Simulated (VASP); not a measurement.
# Band-edge properties of ZnS, part 2 of 7

Aim: the gap of ZnS, the masses at its band edges and their response to strain. The start is a cell from a database of measured crystal structures.

VASP 6.6.1, plane waves and PAW; the level of theory is named at each step.

So far, least gap on mesh and path (eV): step 3 (bands on a dense mesh) 1.98.

The database entry behind the starting cell differs from later determinations by our own check (about 0.1 % short), so it need not match the best structure at ambient conditions.

**4. Effective masses**

Level of this step: PBEsol; plane waves and PAW (Zn, S) (VASP).

Masses follow from the curvature at each edge; two step lengths test the parabola and the numerical noise.

The input, INCAR:

```
SYSTEM = ZnS
PREC = Accurate
ENCUT = 400
EDIFF = 1E-08
NELM = 100
ISMEAR = 0
SIGMA = 0.02
LREAL = .FALSE.
ALGO = Normal
GGA = PS
NBANDS = 15
LORBIT = 11
LWAVE = .FALSE.
LCHARG = .FALSE.
KPAR = 4
```

The input, POSCAR:

```
ZnS
1.0
    0.0000000000      2.7020000000      2.7020000000
    2.7020000000      0.0000000000      2.7020000000
    2.7020000000      2.7020000000      0.0000000000
Zn S
1 1
Direct
    0.7500000000      0.7500000000      0.7500000000
    0.0000000000      0.0000000000      0.0000000000
```

The input, KPOINTS:

```
Automatic mesh
0
Gamma
10 10 10
0 0 0
```

The input, KPOINTS_OPT:

```
points round the band edges
26
Reciprocal
  0.0000000000   0.0000000000   0.0000000000 1
  0.0000000000   0.0000000000   0.0000000000 1
 -0.0000000000  -0.0034402932  -0.0034402932 1
  0.0000000000   0.0034402932   0.0034402932 1
 -0.0034402932   0.0000000000  -0.0034402932 1
  0.0034402932   0.0000000000   0.0034402932 1
 -0.0034402932  -0.0034402932   0.0000000000 1
  0.0034402932   0.0034402932   0.0000000000 1
 -0.0000000000  -0.0129010997  -0.0129010997 1
  0.0000000000   0.0129010997   0.0129010997 1
 -0.0129010997   0.0000000000  -0.0129010997 1
  0.0129010997   0.0000000000   0.0129010997 1
 -0.0129010997  -0.0129010997   0.0000000000 1
  0.0129010997   0.0129010997   0.0000000000 1
 -0.0000000000  -0.0034402932  -0.0034402932 1
  0.0000000000   0.0034402932   0.0034402932 1
 -0.0034402932   0.0000000000  -0.0034402932 1
  0.0034402932   0.0000000000   0.0034402932 1
 -0.0034402932  -0.0034402932   0.0000000000 1
  0.0034402932   0.0034402932   0.0000000000 1
 -0.0000000000  -0.0129010997  -0.0129010997 1
  0.0000000000   0.0129010997   0.0129010997 1
 -0.0129010997   0.0000000000  -0.0129010997 1
  0.0129010997   0.0000000000   0.0129010997 1
 -0.0129010997  -0.0129010997   0.0000000000 1
  0.0129010997   0.0129010997   0.0000000000 1
```

Potentials, in the order of the species: Zn and S (PBE family, release 64).

Command:

```sh
$ mpirun -np 4 vasp_std
```

Output:

```text
[... set-up lines as in an earlier step ...]
 entering main loop
       N       E                     dE             d eps       ncg     rms          rms(c)
[... 11 cycles as in an earlier step ...]
DAV:  12    -0.758086113338E+01   -0.26691E-06   -0.28166E-06  1690   0.189E-02    0.405E-03
DAV:  13    -0.758086111009E+01    0.23290E-07   -0.26783E-07  1550   0.414E-03    0.939E-04
DAV:  14    -0.758086110282E+01    0.72707E-08   -0.32484E-08  2138   0.392E-03
   1 F= -.75808611E+01 E0= -.75808611E+01  d E =-.127804E-33
 Start KPOINTS_OPT (optional k-point list driver)
k-point batch [1-26\26]
       N       E                     dE             ncg
DAV:   1     0.110998379231E+04   -0.20039E+03      780
DAV:   2    -0.956858530824E+03   -0.20668E+04      829
DAV:   3    -0.110314900291E+04   -0.14629E+03      927
DAV:   4    -0.110454070044E+04   -0.13917E+01      850
DAV:   5    -0.110455635363E+04   -0.15653E-01     1067
DAV:   6    -0.110455659749E+04   -0.24386E-03      934
DAV:   7    -0.110455660314E+04   -0.56518E-05     1053
DAV:   8    -0.110455660328E+04   -0.14287E-06      899
DAV:   9    -0.110455660328E+04   -0.34279E-08      831
```

The job ended after 13 s (4 MPI ranks of Intel Xeon Platinum 8259CL at 2.50GHz (Skylake/Cascade Lake), shared host; peak memory 0.65 GiB; 50 s of CPU time).

Parts of OUTCAR (step 4):

```text
The static configuration has the point symmetry T_d .

 Found     47 irreducible k-points:

   NELECT =      18.0000    total number of electrons

 E-fermi :   2.1787

 k-point     1 :       0.0000    0.0000    0.0000
  band No.  band energies     occupation
    ...
      5      -3.8554      2.00000
      6      -3.8554      2.00000
      7       2.0141      2.00000
      8       2.0141      2.00000
      9       2.0141      2.00000
     10       3.9898      0.00000
     11       8.3200      0.00000
     12       8.3200      0.00000
     13       8.3200      0.00000
     14      13.6535      0.00000
    ...

 k-point     2 :       0.1000    0.0000    0.0000
  band No.  band energies     occupation
    ...
      5      -3.8568      2.00000
      6      -3.8568      2.00000
      7       1.1985      2.00000
      8       1.9152      2.00000
      9       1.9152      2.00000
     10       4.6215      0.00000
     11       8.2213      0.00000
     12       8.4926      0.00000
     13       8.4926      0.00000
     14      13.2780      0.00000
    ...

  Total       -0.4986866     -0.4986866     -0.4986866     -0.0000000     -0.0000000     -0.0000000
  in kB      -20.2512697    -20.2512697    -20.2512697     -0.0000000     -0.0000000     -0.0000000
  external PRESSURE =     -20.2512697 kB  Pullay stress =       0.0000000 kB

 POSITION                                       TOTAL-FORCE (eV/Angst)
 -----------------------------------------------------------------------------------
      4.05300      4.05300      4.05300        -0.000000     -0.000000      0.000000
      0.00000      0.00000      0.00000         0.000000      0.000000     -0.000000
 -----------------------------------------------------------------------------------
    total drift:                                0.000001      0.000001      0.000001

  FREE ENERGIE OF THE ION-ELECTRON SYSTEM (eV)
  ---------------------------------------------------
  free  energy   TOTEN  =        -7.5808611028 eV

  energy  without entropy=       -7.5808611028  energy(sigma->0) =       -7.58086110

[... 9 parts as in an earlier step ...]

[... 5 further parts left out ...]
```

Numbers from this step:

```
SCF cycles           : 14
bands                : 15
irreducible k-points : 47
Fermi energy         : 2.179 eV
pressure             : -2.025 GPa
```

Central differences; holes have negative curvature. Effective masses along the Cartesian axes:

| edge | band from the gap | direction | step (Å⁻¹) | mass (electron masses) |
| --- | --- | --- | --- | --- |
| VBM | -1 | x | 0.008 | -0.6824 |
| VBM | -2 | x | 0.008 | -0.6817 |
| VBM | -3 | x | 0.008 | -0.1751 |
| VBM | -1 | y | 0.008 | -0.6824 |
| VBM | -2 | y | 0.008 | -0.6817 |
| VBM | -3 | y | 0.008 | -0.1751 |
| VBM | -1 | z | 0.008 | -0.6824 |
| VBM | -2 | z | 0.008 | -0.6817 |
| VBM | -3 | z | 0.008 | -0.1751 |
| VBM | -1 | x | 0.03 | -0.6833 |
| VBM | -2 | x | 0.03 | -0.6832 |
| VBM | -3 | x | 0.03 | -0.1768 |
| VBM | -1 | y | 0.03 | -0.6833 |
| VBM | -2 | y | 0.03 | -0.6832 |
| VBM | -3 | y | 0.03 | -0.1768 |
| VBM | -1 | z | 0.03 | -0.6833 |
| VBM | -2 | z | 0.03 | -0.6832 |
| VBM | -3 | z | 0.03 | -0.1768 |
| CBM | 1 | x | 0.008 | 0.1612 |
| CBM | 1 | y | 0.008 | 0.1612 |
| CBM | 1 | z | 0.008 | 0.1612 |
| CBM | 1 | x | 0.03 | 0.1627 |
| CBM | 1 | y | 0.03 | 0.1627 |
| CBM | 1 | z | 0.03 | 0.1627 |

At -2.0 GPa the cell is away from the equilibrium volume of this level: left free, it would shrink.

**5. Bands with spin-orbit coupling**

This step: PBEsol, spin-orbit coupling; plane waves and PAW (Zn, S) (VASP 6.6.1).

Spin-orbit coupling can split and shift the band edges, more so for heavy elements, so the bands are solved again with spinors.

The input, INCAR:

```
SYSTEM = ZnS
PREC = Accurate
ENCUT = 400
EDIFF = 1E-06
NELM = 100
ISMEAR = 0
SIGMA = 0.02
LREAL = .FALSE.
ALGO = Normal
GGA = PS
LNONCOLLINEAR = .TRUE.
MAGMOM = 0 0 0 0 0 0
NBANDS = 30
GGA_COMPAT = .FALSE.
LASPH = .TRUE.
LSORBIT = .TRUE.
LORBIT = 11
LWAVE = .FALSE.
LCHARG = .FALSE.
KPAR = 4
ISIF = 2
```

POSCAR is that of step 4.

KPOINTS is that of step 4.

The input, KPOINTS_OPT:

```
Line mode
16
Line-mode
Reciprocal
  0.00000000   0.00000000   0.00000000 GAMMA
  0.50000000   0.00000000   0.50000000 X

  0.50000000   0.00000000   0.50000000 X
  0.50000000   0.25000000   0.75000000 W

  0.50000000   0.25000000   0.75000000 W
  0.37500000   0.37500000   0.75000000 K

  0.37500000   0.37500000   0.75000000 K
  0.00000000   0.00000000   0.00000000 GAMMA

  0.00000000   0.00000000   0.00000000 GAMMA
  0.50000000   0.50000000   0.50000000 L

  0.50000000   0.50000000   0.50000000 L
  0.62500000   0.25000000   0.62500000 U

  0.62500000   0.25000000   0.62500000 U
  0.50000000   0.25000000   0.75000000 W

  0.50000000   0.25000000   0.75000000 W
  0.50000000   0.50000000   0.50000000 L

  0.50000000   0.50000000   0.50000000 L
  0.37500000   0.37500000   0.75000000 K

  0.62500000   0.25000000   0.62500000 U
  0.50000000   0.00000000   0.50000000 X
```

Command:

```sh
$ mpirun -np 4 vasp_ncl
```

Output:

```text
[... set-up lines as in an earlier step ...]
 entering main loop
       N       E                     dE             d eps       ncg     rms          rms(c)
DAV:   1     0.110057210412E+03    0.11006E+03   -0.69727E+03  4380   0.120E+03
DAV:   2     0.354362529765E+01   -0.10651E+03   -0.99864E+02  4444   0.291E+02
DAV:   3    -0.772096648952E+01   -0.11265E+02   -0.11106E+02  5146   0.935E+01
DAV:   4    -0.798820749099E+01   -0.26724E+00   -0.26680E+00  5074   0.148E+01
DAV:   5    -0.799155673177E+01   -0.33492E-02   -0.33490E-02  5244   0.163E+00    0.667E+00
DAV:   6    -0.759992304770E+01    0.39163E+00   -0.69452E-01  6506   0.345E+01    0.512E+00
DAV:   7    -0.759045725549E+01    0.94658E-02   -0.38980E-01  4986   0.539E+00    0.253E+00
DAV:   8    -0.758732283656E+01    0.31344E-02   -0.70474E-03  4850   0.777E-01    0.835E-01
DAV:   9    -0.758701979312E+01    0.30304E-03   -0.12473E-03  6172   0.613E-01    0.189E-01
DAV:  10    -0.758705606907E+01   -0.36276E-04   -0.14267E-04  4962   0.107E-01    0.932E-02
DAV:  11    -0.758710803249E+01   -0.51963E-04   -0.30112E-05  4818   0.360E-02    0.605E-02
DAV:  12    -0.758710849622E+01   -0.46372E-06   -0.36482E-06  5182   0.201E-02
   1 F= -.75871085E+01 E0= -.75871085E+01  d E =-.133071E-27  mag=     0.0000    -0.0000     0.0000
 Start KPOINTS_OPT (optional k-point list driver)
k-point batch [1-73\160]
       N       E                     dE             ncg
DAV:   1     0.402530373610E+04   -0.24085E+05     4380
DAV:   2    -0.372022392161E+04   -0.77455E+04     4420
DAV:   3    -0.451912263777E+04   -0.79890E+03     5184
DAV:   4    -0.453629930496E+04   -0.17177E+02     5126
DAV:   5    -0.453648715581E+04   -0.18785E+00     5244
DAV:   6    -0.453649059204E+04   -0.34362E-02     5228
DAV:   7    -0.453649067078E+04   -0.78745E-04     5354
DAV:   8    -0.453649067252E+04   -0.17410E-05     3856
DAV:   9    -0.453649067273E+04   -0.20588E-06     3234
[...]
k-point batch [147-160\160]
       N       E                     dE             ncg
DAV:   1     0.330410720999E+05   -0.75908E+04      840
DAV:   2     0.315652064390E+05   -0.14759E+04      848
DAV:   3     0.314210828628E+05   -0.14412E+03      998
DAV:   4     0.314183281453E+05   -0.27547E+01     1090
DAV:   5     0.314182971180E+05   -0.31027E-01     1024
DAV:   6     0.314182965001E+05   -0.61796E-03     1048
DAV:   7     0.314182964846E+05   -0.15417E-04     1026
DAV:   8     0.314182964843E+05   -0.35840E-06      848
```

Elapsed: 2 min, on 4 MPI ranks; peak memory 1.4 GiB; 8.1 min of CPU time.

OUTCAR, selected parts (step 5):

```text
   k-points           NKPTS =     73   k-points in BZ     NKDIM =     73   number of bands    NBANDS=     30

   NELECT =      18.0000    total number of electrons

 E-fermi :   2.1799

 k-point     1 :       0.0000    0.0000    0.0000
  band No.  band energies     occupation
    ...
     14       1.9742      1.00000
     15       2.0336      1.00000
     16       2.0336      1.00000
     17       2.0336      1.00000
     18       2.0336      1.00000
     19       3.9896      0.00000
     20       3.9896      0.00000
     21       8.2177      0.00000
     22       8.2177      0.00000
     23       8.3705      0.00000
    ...

  Total       -0.5030939     -0.5030939     -0.5030939     -0.0000000      0.0000000      0.0000000
  in kB      -20.4302453    -20.4302453    -20.4302453     -0.0000000      0.0000000      0.0000000
  external PRESSURE =     -20.4302453 kB  Pullay stress =       0.0000000 kB

 POSITION                                       TOTAL-FORCE (eV/Angst)
 -----------------------------------------------------------------------------------
      4.05300      4.05300      4.05300        -0.000000     -0.000000     -0.000000
      0.00000      0.00000      0.00000         0.000000      0.000000      0.000000
 -----------------------------------------------------------------------------------
    total drift:                                0.000001      0.000001      0.000001

  FREE ENERGIE OF THE ION-ELECTRON SYSTEM (eV)
  ---------------------------------------------------
  free  energy   TOTEN  =        -7.5871084962 eV

  energy  without entropy=       -7.5871084962  energy(sigma->0) =       -7.58710850

 Spin-Orbit-Coupling matrix elements
 Ion:    1  E_soc:     -0.0084365
 Ion:    2  E_soc:     -0.0017885

 magnetization (x)
# of ion       s       p       d       tot
------------------------------------------
    1        0.000   0.000   0.000   0.000
    2       -0.000   0.000   0.000   0.000
--------------------------------------------------
tot         -0.000   0.000   0.000   0.000

 magnetization (y)
# of ion       s       p       d       tot
------------------------------------------
    1        0.000   0.000   0.000   0.000
    2        0.000   0.000   0.000   0.000
--------------------------------------------------
tot          0.000   0.000   0.000   0.000

 magnetization (z)
# of ion       s       p       d       tot
------------------------------------------
    1        0.000  -0.000   0.000   0.000
    2       -0.000   0.000   0.000   0.000
--------------------------------------------------
tot          0.000   0.000   0.000   0.000

[... 7 parts as in an earlier step ...]

[... 9 further parts left out ...]
```

LASPH is switched on together with spin-orbit coupling, so the change from the scalar run holds both.

Numbers from this step:

- SCF cycles: 12
- bands: 30
- irreducible k-points: 73
- free energy (TOTEN): -7.587 eV
- Fermi energy: 2.180 eV
- pressure: -2.043 GPa
- least gap on mesh and path: 1.956 eV
- least direct gap on mesh and path: 1.956 eV

The spin moment in the PAW sphere vanishes on all atoms.

On-site spin-orbit energy by atom:

| atom | on-site spin-orbit energy (eV) |
| --- | --- |
| Zn1 | -0.0084 |
| S2 | -0.0018 |

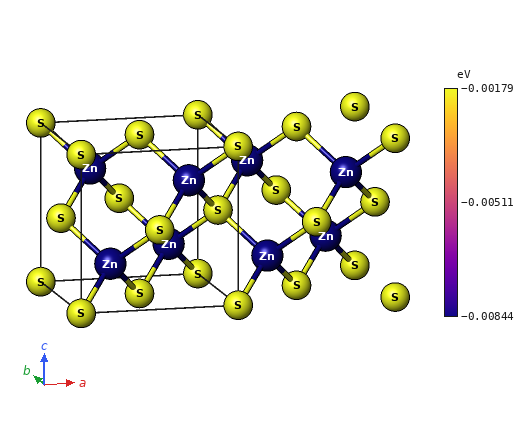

Atoms coloured by on-site spin-orbit energy. Bonds to atoms that aren't drawn are left out. 2×1×1 conventional cells are drawn. Some periodic images of atoms are drawn too.

Electronic bands along the path, in eV, zero at the valence-band top; v1 is the highest filled band, c1 the lowest empty one:

| point | v4 | v3 | v2 | v1 | c1 | c2 | c3 | c4 |
| --- | --- | --- | --- | --- | --- | --- | --- | --- |
| Γ | 0.00 | 0.00 | 0.00 | 0.00 | 1.96 | 1.96 | 6.18 | 6.18 |
| X | -2.28 | -2.28 | -2.26 | -2.26 | 3.22 | 3.22 | 3.95 | 3.95 |
| W | -2.84 | -2.81 | -2.79 | -2.77 | 5.55 | 5.55 | 5.96 | 5.99 |
| K | -3.19 | -3.18 | -1.86 | -1.85 | 3.97 | 3.97 | 5.85 | 5.87 |
| Γ | 0.00 | 0.00 | 0.00 | 0.00 | 1.96 | 1.96 | 6.18 | 6.18 |
| L | -0.92 | -0.92 | -0.88 | -0.88 | 3.17 | 3.17 | 6.78 | 6.78 |
| U | -3.19 | -3.18 | -1.86 | -1.85 | 3.97 | 3.97 | 5.85 | 5.87 |
| W | -2.84 | -2.81 | -2.79 | -2.77 | 5.55 | 5.55 | 5.96 | 5.99 |
| L | -0.92 | -0.92 | -0.88 | -0.88 | 3.17 | 3.17 | 6.78 | 6.78 |
| K | -3.19 | -3.18 | -1.86 | -1.85 | 3.97 | 3.97 | 5.85 | 5.87 |
| jump to U | -3.19 | -3.18 | -1.86 | -1.85 | 3.97 | 3.97 | 5.85 | 5.87 |
| X | -2.28 | -2.28 | -2.26 | -2.26 | 3.22 | 3.22 | 3.95 | 3.95 |

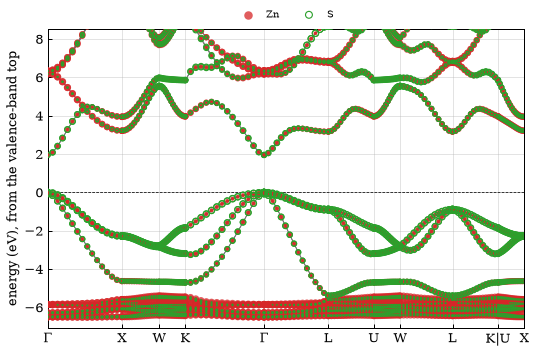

Electronic bands along the path; dots are coloured as in the legend, and their area grows with the weight.

(Part 2 of 7 ends here.)

[Lines on the potential files, build, host, timing and source positions are cut from VASP's logs without a mark.]

[Logs are printed without paths, hosts, clocks, repeated set-up lines and the standing remarks that a program may print on its own settings, such as how far it seeks lower states.]

[Hosts, paths, dates, database ids (printed as entryN), source tags and the programs' standing remarks are cut or masked in the printed files.]

[In band tables of VASP the shares of atoms and orbitals are scaled to a sum of 1 inside the atoms' spheres.]
